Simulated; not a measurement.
# Simulated emission lines of ZrB₂

ZrB₂, hexagonal, space group P6/mmm (No. 191), with a = 3.170 Å and c = 3.533 Å. Computed with PBE (a plane-wave cutoff of 420 eV and 12 × 12 × 10 k-points); the density of states was taken on 24 × 24 × 18 k-points. Each emission line was made from the density of states around the emitting atom, broadened by 0.3 eV (Gaussian, full width) and by the core hole's lifetime, without transition matrix elements; energies count from the Fermi level, not from the core level.

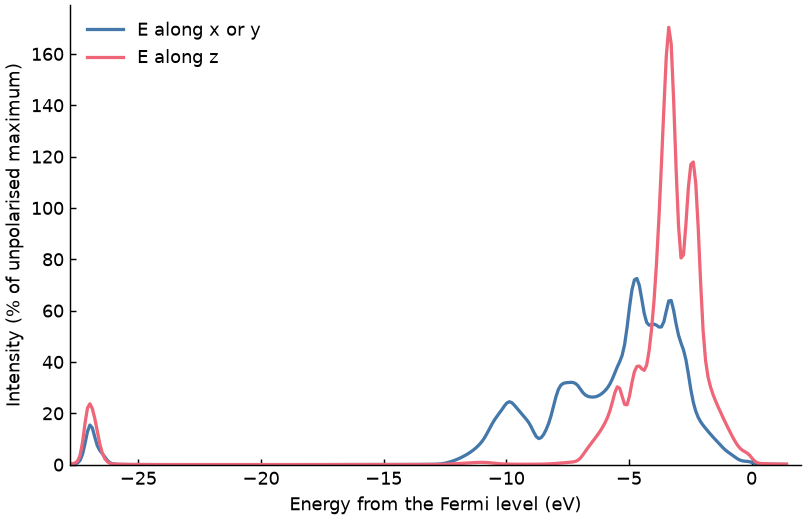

Peaks of over 60 % of a curve's maximum lie at −4.7, −4.0 and −3.3 eV with E along x or y; −3.4 and −2.4 eV with E along z. The B K line shows p states of B, and light polarised along an axis picks the p orbitals that point along it. The difference between the curves is the anisotropy of these orbitals in the crystal.

Measured cost: 3.9 s on 4 threads of Arm Neoverse V2, shared host (SCF, bands and DOS, PBE, ZrB2, 3 atoms, k-mesh 12×12×10, cutoff 420 eV, dense mesh 24×24×18).
